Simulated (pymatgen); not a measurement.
# CaMn₂P₂: X-ray powder diffraction

CaMn₂P₂, trigonal, space group P3̄m1 (No. 164), a = 3.795 Å and c = 6.782 Å (computed by DFT). This is a computed pattern, not a measured one: kinematic X-ray intensities for Cu Kα₁ radiation (1.5406 Å) from 10° to 60°, with a B factor of 0.7 Å² and neutral spherical atoms. Lines under 1 % of the strongest are left out. Each line is drawn as a peak 0.20° wide.

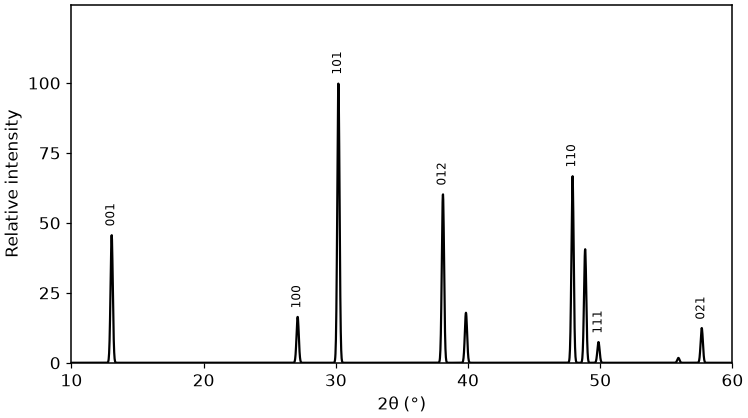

The strongest line is (101) at 2θ = 30.20°, which by Bragg's law belongs to a spacing of 2.957 Å. The next strongest, (110) at 47.91°, reaches 67 % of it. The lines (001) and (003) are orders of reflection by the same planes, stacked along the long c axis. Towards low angles the pattern ends with (001) at 13.04°, from planes 6.782 Å apart.

The nine strongest lines:

| 2θ (°) | d (Å) | hkl | planes | relative intensity |
| --- | --- | --- | --- | --- |
| 13.04 | 6.782 | 001 | 2 | 46 |
| 27.11 | 3.286 | 100 | 6 | 16 |
| 30.20 | 2.957 | 101 | 12 | 100 |
| 38.10 | 2.360 | 012 | 12 | 60 |
| 39.84 | 2.261 | 003 | 2 | 18 |
| 47.91 | 1.897 | 110 | 6 | 67 |
| 48.86 | 1.863 | 013 | 12 | 41 |
| 49.87 | 1.827 | 111 | 12 | 7 |
| 57.68 | 1.597 | 021 | 12 | 12 |

The run (pymatgen, X-ray powder pattern, CaMn2P2) took 2.5 s on 1 thread of Intel Xeon 6975P-C (Granite Rapids), shared host.
